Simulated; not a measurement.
# Where the states of TaAs lie

TaAs (space group I4₁md, No. 109), with a = 3.444 Å and c = 11.736 Å. Computed with r²SCAN (a plane-wave cutoff of 500 eV and 14 × 14 × 14 k-points); the density of states was taken on 24 × 24 × 24 k-points. Zero is the Fermi level.

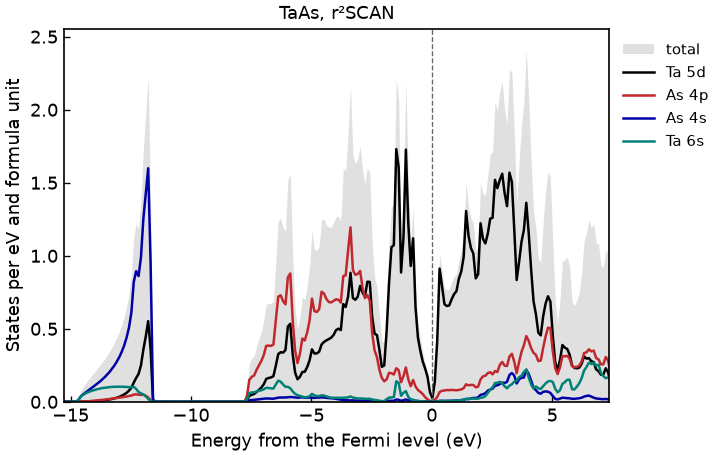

At the Fermi level lie 0.039 states per eV and formula unit, mostly Ta 5d (89 %). That is read off the smoothed curve; the run's unsmoothed value, 0.034, hangs more on the mesh. So few states mark a semimetal, or a semiconductor whose gap r²SCAN closes. The tallest filled peak in the plot stands near −11.8 eV and is mostly As 4s (72 %) with Ta 5d (24 %).

Spin–orbit coupling is left out; with Ta it would split and shift some states.

Run time: 4.2 min on 2 threads of Arm Neoverse V2, shared host (SCF, bands and DOS, r2SCAN, TaAs, 4 atoms, k-mesh 14×14×14, cutoff 500 eV, dense mesh 24×24×24).
